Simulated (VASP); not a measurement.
# KZnF3: X-ray absorption with a core hole, part 2 of 2

Aim: an X-ray absorption edge of KZnF3 by the supercell core-hole method. The cell has space group Pm-3m. The start is a cell from a database of measured crystal structures.

VASP 6.6.1, plane waves and PAW; the level of theory is named at each step.

So far: Set-up; Supercell without a hole.

### 3. K edge, Wyckoff site Zn b, full hole

This step: supercell core-hole method, PBE, full hole; plane waves and PAW (Zn, Zn, K_sv, F) (VASP 6.6.1).

One core electron is taken from the first atom, which POSCAR lists as a species of its own, and NELECT stays that of the neutral valence shell, so the cell is charged against a background. NBANDS covers the range above the edge. The first density still holds the charge taken from the core, which is what the BRMIX lines of the log report.

File INCAR:

```
SYSTEM = KZnF3
PREC = Accurate
ENCUT = 400
EDIFF = 1E-06
NELM = 100
ISMEAR = 0
SIGMA = 0.05
LREAL = Auto
ALGO = Normal
GGA = PE
LWAVE = .FALSE.
LCHARG = .FALSE.
ICORELEVEL = 2
CLNT = 1
CLN = 1
CLL = 0
CLZ = 1
CH_LSPEC = .TRUE.
CH_NEDOS = 1500
CH_SIGMA = 1
NBANDS = 472
NELECT = 336
```

File POSCAR:

```
KZnF3
1.0
    8.1000000000      0.0000000000      0.0000000000
    0.0000000000      8.1000000000      0.0000000000
    0.0000000000      0.0000000000      8.1000000000
Zn Zn K F
1 7 8 24
Direct
    0.2500000000      0.2500000000      0.2500000000
    0.2500000000      0.2500000000      0.7500000000
    0.2500000000      0.7500000000      0.2500000000
    0.2500000000      0.7500000000      0.7500000000
    0.7500000000      0.2500000000      0.2500000000
    0.7500000000      0.2500000000      0.7500000000
    0.7500000000      0.7500000000      0.2500000000
    0.7500000000      0.7500000000      0.7500000000
    0.0000000000      0.0000000000      0.0000000000
    0.0000000000      0.0000000000      0.5000000000
    0.0000000000      0.5000000000      0.0000000000
    0.0000000000      0.5000000000      0.5000000000
    0.5000000000      0.0000000000      0.0000000000
    0.5000000000      0.0000000000      0.5000000000
    0.5000000000      0.5000000000      0.0000000000
    0.5000000000      0.5000000000      0.5000000000
    0.2500000000      0.2500000000      0.0000000000
    0.2500000000      0.2500000000      0.5000000000
    0.2500000000      0.7500000000      0.0000000000
    0.2500000000      0.7500000000      0.5000000000
    0.7500000000      0.2500000000      0.0000000000
    0.7500000000      0.2500000000      0.5000000000
    0.7500000000      0.7500000000      0.0000000000
    0.7500000000      0.7500000000      0.5000000000
    0.0000000000      0.2500000000      0.2500000000
    0.0000000000      0.2500000000      0.7500000000
    0.0000000000      0.7500000000      0.2500000000
    0.0000000000      0.7500000000      0.7500000000
    0.5000000000      0.2500000000      0.2500000000
    0.5000000000      0.2500000000      0.7500000000
    0.5000000000      0.7500000000      0.2500000000
    0.5000000000      0.7500000000      0.7500000000
    0.2500000000      0.0000000000      0.2500000000
    0.2500000000      0.0000000000      0.7500000000
    0.2500000000      0.5000000000      0.2500000000
    0.2500000000      0.5000000000      0.7500000000
    0.7500000000      0.0000000000      0.2500000000
    0.7500000000      0.0000000000      0.7500000000
    0.7500000000      0.5000000000      0.2500000000
    0.7500000000      0.5000000000      0.7500000000
```

File KPOINTS:

```
Automatic mesh
0
Gamma
3 3 3
0 0 0
```

Potentials, in the order of the species: Zn, Zn, K_sv and F (PBE family, release 64).

Command:

```
> mpirun -np 8 vasp_std
```

The program printed:

```text
[banner, memory and clock lines left out]
running    8 mpi-ranks, on    1 nodes
 distrk:  each k-point on    8 cores,    1 groups
 distr:  one band on    1 cores,    8 groups

 POSCAR found type information on POSCAR ZnZnK F
 POSCAR found :  4 types and      40 ions
 [... a notice as in an earlier step ...]

 LDA part: xc-table for (Slater+PW92), standard interpolation
 POSCAR, INCAR and KPOINTS ok, starting setup
 FFT: planning ... GRIDC
 FFT: planning ... GRID_SOFT
 FFT: planning ... GRID
 WAVECAR not read
 entering main loop
       N       E                     dE             d eps       ncg     rms          rms(c)
DAV:   1     0.332863314015E+04    0.33286E+04   -0.95191E+04  3776   0.725E+02
DAV:   2     0.108316494203E+03   -0.32203E+04   -0.27998E+04  3776   0.233E+02
DAV:   3    -0.306549097957E+03   -0.41487E+03   -0.39896E+03  4264   0.924E+01
DAV:   4    -0.323811672296E+03   -0.17263E+02   -0.16964E+02  5400   0.148E+01
DAV:   5    -0.324271584126E+03   -0.45991E+00   -0.45880E+00  5288   0.202E+00BRMIX: very serious problems
 the old and the new charge density differ
 old charge density:   337.00000 new  335.99992
    0.518E+01
DAV:   6    -0.306974827285E+03    0.17297E+02   -0.11401E+01  5456   0.154E+01    0.305E+01
DAV:   7    -0.306260169904E+03    0.71466E+00   -0.51522E+00  4576   0.390E+00    0.123E+01
DAV:   8    -0.305978250973E+03    0.28192E+00   -0.39922E-01  4552   0.178E+00    0.183E+00
DAV:   9    -0.305965828368E+03    0.12423E-01   -0.95476E-02  4792   0.947E-01    0.534E-01
DAV:  10    -0.305973150026E+03   -0.73217E-02   -0.72568E-02  4488   0.459E-01    0.366E-01
DAV:  11    -0.305973797915E+03   -0.64789E-03   -0.10353E-02  4544   0.181E-01    0.216E-01
DAV:  12    -0.305973758008E+03    0.39906E-04   -0.53907E-04  4896   0.282E-01    0.693E-02
DAV:  13    -0.305973812597E+03   -0.54588E-04   -0.12854E-03  4336   0.735E-02    0.567E-02
DAV:  14    -0.305973800974E+03    0.11623E-04   -0.51518E-05  4960   0.253E-02    0.286E-02
DAV:  15    -0.305973792734E+03    0.82395E-05   -0.22818E-05  4544   0.223E-02    0.157E-02
DAV:  16    -0.305973793240E+03   -0.50584E-06   -0.14363E-05  4304   0.121E-02    0.705E-03
DAV:  17    -0.305973793384E+03   -0.14425E-06   -0.14262E-06  3816   0.309E-03
   1 F= -.30597379E+03 E0= -.30597379E+03  d E =-.549914E-11
 Starting Core_Hole_Spec
 Ending Core_Hole_Spec
```

The job ended after 2.9 min (8 MPI ranks of AMD EPYC 9R45, shared host; peak memory 1.7 GiB; 23 min of CPU time).

OUTCAR, selected parts (step 3):

```text
NELECT = 336

 ion  position               nearest neighbor table
   1  0.250  0.250  0.250-  17 2.02  18 2.02  25 2.02  29 2.02  33 2.02  35 2.02
   2  0.250  0.250  0.750-  17 2.02  18 2.02  26 2.02  30 2.02  34 2.02  36 2.02
   3  0.250  0.750  0.250-  19 2.02  20 2.02  27 2.02  31 2.02  33 2.02  35 2.02
   4  0.250  0.750  0.750-  19 2.02  20 2.02  28 2.02  32 2.02  34 2.02  36 2.02
   5  0.750  0.250  0.250-  21 2.02  22 2.02  25 2.02  29 2.02  37 2.02  39 2.02
   6  0.750  0.250  0.750-  21 2.02  22 2.02  26 2.02  30 2.02  38 2.02  40 2.02
   7  0.750  0.750  0.250-  23 2.02  24 2.02  27 2.02  31 2.02  37 2.02  39 2.02
   8  0.750  0.750  0.750-  23 2.02  24 2.02  28 2.02  32 2.02  38 2.02  40 2.02
   9  0.000  0.000  0.000-
  10  0.000  0.000  0.500-
  11  0.000  0.500  0.000-
  12  0.000  0.500  0.500-
  13  0.500  0.000  0.000-
  14  0.500  0.000  0.500-
  15  0.500  0.500  0.000-
  16  0.500  0.500  0.500-
  17  0.250  0.250  0.000-   1 2.02   2 2.02
  18  0.250  0.250  0.500-   1 2.02   2 2.02
  19  0.250  0.750  0.000-   3 2.02   4 2.02
  20  0.250  0.750  0.500-   3 2.02   4 2.02
  21  0.750  0.250  0.000-   5 2.02   6 2.02
  22  0.750  0.250  0.500-   5 2.02   6 2.02
  23  0.750  0.750  0.000-   7 2.02   8 2.02
  24  0.750  0.750  0.500-   7 2.02   8 2.02
  25  0.000  0.250  0.250-   1 2.02   5 2.02
  26  0.000  0.250  0.750-   2 2.02   6 2.02
  27  0.000  0.750  0.250-   3 2.02   7 2.02
  28  0.000  0.750  0.750-   4 2.02   8 2.02
  29  0.500  0.250  0.250-   1 2.02   5 2.02
  30  0.500  0.250  0.750-   2 2.02   6 2.02
  31  0.500  0.750  0.250-   3 2.02   7 2.02
  32  0.500  0.750  0.750-   4 2.02   8 2.02
  33  0.250  0.000  0.250-   1 2.02   3 2.02
  34  0.250  0.000  0.750-   2 2.02   4 2.02
  35  0.250  0.500  0.250-   1 2.02   3 2.02
  36  0.250  0.500  0.750-   2 2.02   4 2.02
  37  0.750  0.000  0.250-   5 2.02   7 2.02
  38  0.750  0.000  0.750-   6 2.02   8 2.02
  39  0.750  0.500  0.250-   5 2.02   7 2.02
  40  0.750  0.500  0.750-   6 2.02   8 2.02

 Found      4 irreducible k-points:

   k-points           NKPTS =      4   k-points in BZ     NKDIM =      4   number of bands    NBANDS=    472

 the core state eigenenergies are
   1-  1s  -9935.5039  2s  -1260.9352  2p  -1124.7347  3s   -146.7475  3p   -100.6614

   2-  1s  -9517.9611  2s  -1151.4001  2p   -997.0450  3s   -123.2649  3p    -77.4780

   3-  1s  -9517.9611  2s  -1151.4001  2p   -997.0450  3s   -123.2649  3p    -77.4780

   4-  1s  -9517.3509  2s  -1150.7934  2p   -996.4376  3s   -122.6792  3p    -76.8939

   5-  1s  -9517.9611  2s  -1151.4001  2p   -997.0450  3s   -123.2649  3p    -77.4780

   6-  1s  -9517.3509  2s  -1150.7934  2p   -996.4376  3s   -122.6792  3p    -76.8939

   7-  1s  -9517.3509  2s  -1150.7934  2p   -996.4376  3s   -122.6792  3p    -76.8939

   8-  1s  -9517.1389  2s  -1150.5823  2p   -996.2263  3s   -122.4702  3p    -76.6851

   9-  1s  -3514.3410  2s   -345.6225  2p   -272.3328
  10-  1s  -3514.3410  2s   -345.6225  2p   -272.3328
  11-  1s  -3514.3410  2s   -345.6225  2p   -272.3328
  12-  1s  -3514.3410  2s   -345.6225  2p   -272.3328
  13-  1s  -3514.3410  2s   -345.6225  2p   -272.3328
  14-  1s  -3514.3410  2s   -345.6225  2p   -272.3328
  15-  1s  -3514.3410  2s   -345.6225  2p   -272.3328
  16-  1s  -3514.3410  2s   -345.6225  2p   -272.3328
  17-  1s   -654.9580
  18-  1s   -654.9580
  19-  1s   -653.5842
  20-  1s   -653.5842
  21-  1s   -653.5842
  22-  1s   -653.5842
  23-  1s   -653.2742
  24-  1s   -653.2742
  25-  1s   -654.9580
  26-  1s   -653.5842
  27-  1s   -653.5842
  28-  1s   -653.2742
  29-  1s   -654.9580
  30-  1s   -653.5842
  31-  1s   -653.5842
  32-  1s   -653.2742
  33-  1s   -654.9580
  34-  1s   -653.5842
  35-  1s   -654.9580
  36-  1s   -653.5842
  37-  1s   -653.5842
  38-  1s   -653.2742
  39-  1s   -653.5842
  40-  1s   -653.2742

 E-fermi :  -0.2036

 k-point     1 :       0.0000    0.0000    0.0000
  band No.  band energies     occupation
    ...
    164      -1.3630      2.00000
    165      -1.3630      2.00000
    166      -0.6456      2.00000
    167      -0.4264      2.00000
    168      -0.4264      2.00000
    169       2.0127      0.00000
    170       4.3933      0.00000
    171       5.8040      0.00000
    172       5.8040      0.00000
    173       6.9166      0.00000
    ...

 k-point     2 :       0.3333    0.0000    0.0000
  band No.  band energies     occupation
    ...
    164      -1.5324      2.00000
    165      -1.2749      2.00000
    166      -0.8461      2.00000
    167      -0.7872      2.00000
    168      -0.4447      2.00000
    169       2.2669      0.00000
    170       4.3437      0.00000
    171       5.3256      0.00000
    172       6.0362      0.00000
    173       6.4892      0.00000
    ...

  Total      -22.1552797    -22.1552797    -22.1552797      0.0000000      0.0000000     -0.0000000
  in kB      -66.7932787    -66.7932787    -66.7932787      0.0000000      0.0000000     -0.0000000
  external PRESSURE =     -66.7932787 kB  Pullay stress =       0.0000000 kB

 POSITION                                       TOTAL-FORCE (eV/Angst)
 -----------------------------------------------------------------------------------
      2.02500      2.02500      2.02500         0.000000      0.000000      0.000000
      2.02500      2.02500      6.07500         0.000000      0.000000      0.000000
      2.02500      6.07500      2.02500         0.000000      0.000000      0.000000
      2.02500      6.07500      6.07500         0.000000      0.000000      0.000000
      6.07500      2.02500      2.02500         0.000000      0.000000      0.000000
      6.07500      2.02500      6.07500         0.000000      0.000000      0.000000
      6.07500      6.07500      2.02500         0.000000      0.000000      0.000000
      6.07500      6.07500      6.07500         0.000000      0.000000      0.000000
      0.00000      0.00000      0.00000        -0.240855     -0.240855     -0.240855
      0.00000      0.00000      4.05000        -0.240855     -0.240855      0.240855
      0.00000      4.05000      0.00000        -0.240855      0.240855     -0.240855
      0.00000      4.05000      4.05000        -0.240855      0.240855      0.240855
      4.05000      0.00000      0.00000         0.240855     -0.240855     -0.240855
      4.05000      0.00000      4.05000         0.240855     -0.240855      0.240855
      4.05000      4.05000      0.00000         0.240855      0.240855     -0.240855
      4.05000      4.05000      4.05000         0.240855      0.240855      0.240855
      2.02500      2.02500      0.00000         0.000000      0.000000      2.158067
      2.02500      2.02500      4.05000         0.000000      0.000000     -2.158067
      2.02500      6.07500      0.00000         0.000000      0.000000      0.346929
      2.02500      6.07500      4.05000         0.000000      0.000000     -0.346929
      6.07500      2.02500      0.00000         0.000000      0.000000      0.346929
      6.07500      2.02500      4.05000         0.000000      0.000000     -0.346929
      6.07500      6.07500      0.00000         0.000000      0.000000      0.131184
      6.07500      6.07500      4.05000         0.000000      0.000000     -0.131184
      0.00000      2.02500      2.02500         2.158067      0.000000      0.000000
      0.00000      2.02500      6.07500         0.346929      0.000000      0.000000
      0.00000      6.07500      2.02500         0.346929      0.000000      0.000000
      0.00000      6.07500      6.07500         0.131184      0.000000      0.000000
      4.05000      2.02500      2.02500        -2.158067      0.000000      0.000000
      4.05000      2.02500      6.07500        -0.346929      0.000000      0.000000
      4.05000      6.07500      2.02500        -0.346929      0.000000      0.000000
      4.05000      6.07500      6.07500        -0.131184      0.000000      0.000000
      2.02500      0.00000      2.02500         0.000000      2.158067      0.000000
      2.02500      0.00000      6.07500         0.000000      0.346929      0.000000
      2.02500      4.05000      2.02500         0.000000     -2.158067      0.000000
      2.02500      4.05000      6.07500         0.000000     -0.346929      0.000000
      6.07500      0.00000      2.02500         0.000000      0.346929      0.000000
      6.07500      0.00000      6.07500         0.000000      0.131184      0.000000
      6.07500      4.05000      2.02500         0.000000     -0.346929      0.000000
      6.07500      4.05000      6.07500         0.000000     -0.131184      0.000000
 -----------------------------------------------------------------------------------
    total drift:                               -0.000000      0.000000     -0.000000

  FREE ENERGIE OF THE ION-ELECTRON SYSTEM (eV)
  ---------------------------------------------------
  free  energy   TOTEN  =      -305.9737933842 eV

  energy  without entropy=     -305.9737933842  energy(sigma->0) =     -305.97379338

[... 7 parts as in an earlier step ...]

[... 2 further parts left out ...]
```

This step gave:

| Quantity | Value |
| --- | --- |
| free energy (TOTEN) | -305.9738 eV |
| Fermi energy | -0.2036 eV |

The imaginary dielectric function times 10^5, xx has structure finer than the step of the table below, so its rows give means over 2.5 eV, whole bins alone (the curve runs from 9525 to 9570 eV). Peaks (eV: height): 9532.60: 0.0320, 9536.04: 0.0358, 9545.66: 0.0124, 9551.85: 0.0137.

Smoothed further by a Gaussian, to a width of roughly 2 to 2.4 eV in all; heights scale with one over the cell volume; the energy axis is the program's own, and the fall at its high end is where NBANDS ends. The imaginary dielectric function times 10^5, xx by photon energy; means over each step:

| photon energy (eV) | imaginary dielectric function times 10^5, xx |
| --- | --- |
| 9527.5 | 5.7e-4 |
| 9530.0 | 0.00959 |
| 9532.5 | 0.0287 |
| 9535.0 | 0.0294 |
| 9537.5 | 0.0251 |
| 9540.0 | 0.00790 |
| 9542.5 | 0.00452 |
| 9545.0 | 0.00982 |
| 9547.5 | 0.00826 |
| 9550.0 | 0.00934 |
| 9552.5 | 0.0108 |
| 9555.0 | 0.00485 |
| 9557.5 | 0.00477 |
| 9560.0 | 0.00576 |
| 9562.5 | 0.00217 |
| 9565.0 | 5.4e-5 |
| 9567.5 | 0 |

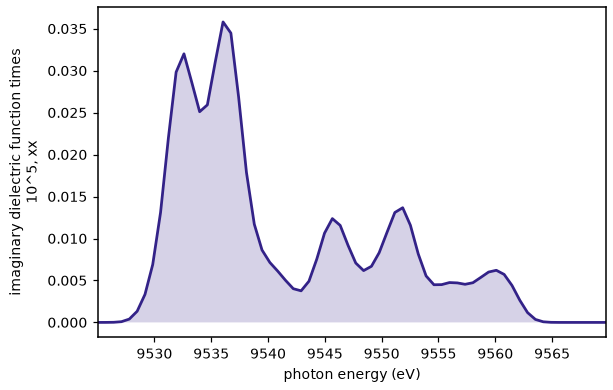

Imaginary dielectric function times 10^5, xx against photon energy.

The smoothed xx curve reaches a tenth of its top at about 9529 eV.

### 4. K edge, one more run

This step: supercell core-hole method, PBE; plane waves and PAW (Zn, Zn, K_sv, F) (VASP 6.6.1).

This run repeats the step with a slip in the input.

INCAR, as its differences from that of step 3:

```diff
@@ -4,3 +4,3 @@
 EDIFF = 1E-06
-NELM = 100
+NELM = 60
 ISMEAR = 0
@@ -14,3 +14,3 @@
 CLNT = 1
-CLN = 1
+CLN = 4
 CLL = 0
@@ -21,2 +21 @@
 NBANDS = 472
-NELECT = 336
```

POSCAR is that of step 3.

KPOINTS is that of step 3.

Command:

```
> mpirun -np 8 vasp_std
```

The program printed:

```text
[... set-up lines as in an earlier step ...]
 entering main loop
       N       E                     dE             d eps       ncg     rms          rms(c)
DAV:   1     0.333633499012E+04    0.33363E+04   -0.94088E+04  3776   0.707E+02
DAV:   2     0.597955643148E+02   -0.32765E+04   -0.28424E+04  3856   0.234E+02
DAV:   3    -0.358076146887E+03   -0.41787E+03   -0.40093E+03  4376   0.924E+01
DAV:   4    -0.378179394323E+03   -0.20103E+02   -0.19526E+02  5616   0.158E+01
[...]
DAV:  34    -0.306776306130E+03   -0.44165E-05   -0.43694E-07  3456   0.248E-03    0.227E-03
DAV:  35    -0.306776307510E+03   -0.13794E-05   -0.25362E-07  2488   0.946E-04    0.126E-03
DAV:  36    -0.306776307924E+03   -0.41482E-06   -0.12612E-07  2168   0.433E-04
   1 F= -.30677631E+03 E0= -.30677007E+03  d E =-.124691E-01
 Starting Core_Hole_Spec
 -----------------------------------------------------------------------------
|                                                                             |
|     EEEEEEE  RRRRRR   RRRRRR   OOOOOOO  RRRRRR      ###     ###     ###     |
|     E        R     R  R     R  O     O  R     R     ###     ###     ###     |
|     E        R     R  R     R  O     O  R     R     ###     ###     ###     |
|     EEEEE    RRRRRR   RRRRRR   O     O  RRRRRR       #       #       #      |
|     E        R   R    R   R    O     O  R   R                               |
|     E        R    R   R    R   O     O  R    R      ###     ###     ###     |
|     EEEEEEE  R     R  R     R  OOOOOOO  R     R     ###     ###     ###     |
|                                                                             |
|     NL_CORE could not be set, ERROR, exiting...                             |
|                                                                             |
|       ---->  I REFUSE TO CONTINUE WITH THIS SICK JOB ... BYE!!! <----       |
|                                                                             |
 -----------------------------------------------------------------------------

1
1
1
1
1
1
1
1
```

Run time: 5.7 min. Hardware: 8 MPI ranks.

The run ended with an error.

VASP's message: “NL_CORE could not be set, ERROR, exiting...”. No number of this run is used.

The fault in the input: shell not in the core (CLN = 4 and CLL = 0). 

### 5. Summary

This step: supercell core-hole method, PBE; plane waves and PAW (VASP 6.6.1).

Derived from the runs above.

Core-hole runs:

| site | hole | cost (core minutes) |
| --- | --- | --- |
| Zn b | full hole | 23.2 |

### 6. What came out

| Quantity | Value |
| --- | --- |
| K edge of Zn b, full hole | xx reaches a tenth of its top at 9529.2 eV on the program's axis; share within the next 5 eV of the next 20 eV: 34 % |

What this shows: The Zn K edge, for light polarised along x, reaches a tenth of its top at 9529.2 eV on the program's axis. That mark passes over any weaker pre-edge, and only dipole transitions enter. In the charged run (full hole) weight just under or at the onset may be a state bound to the hole or the highest filled band counted as a final state; this wasn't checked, so onset and share of that run are in doubt. One site of the element was run (Wyckoff letter b). With 40 atoms and a 3×3×3 mesh the peak shapes still carry the imprint of the mesh. The fall at the high end is where NBANDS ends. The other core electrons stay frozen, so neither the program's energy axis nor the change of TOTEN is an excitation energy; spectra are aligned at the onset when set beside measurement. The given cell is kept, although it stands at -3.3 GPa at PBE and ENCUT = 400 eV, which holds the mismatch of the given cell with this functional and any basis-set error. Not tabulated here, as repeats of values shown or as unfit to read for their mesh, reference level or band range: gaps (K edge, supercell without a hole); pressures of a box with vacuum or a charge (K edge); core levels (K edge). The run with shell not in the core isn't used: the shell asked for isn't a core shell of this data set.

[Lines on the potential files, build, host, timing and source positions are cut from VASP's logs without a mark.]

[Logs are printed without paths, hosts, clocks, repeated set-up lines and the standing remarks that a program may print on its own settings, such as how far it seeks lower states.]

[Hosts, paths, dates, database ids (printed as entryN), source tags and the programs' standing remarks are cut or masked in the printed files.]
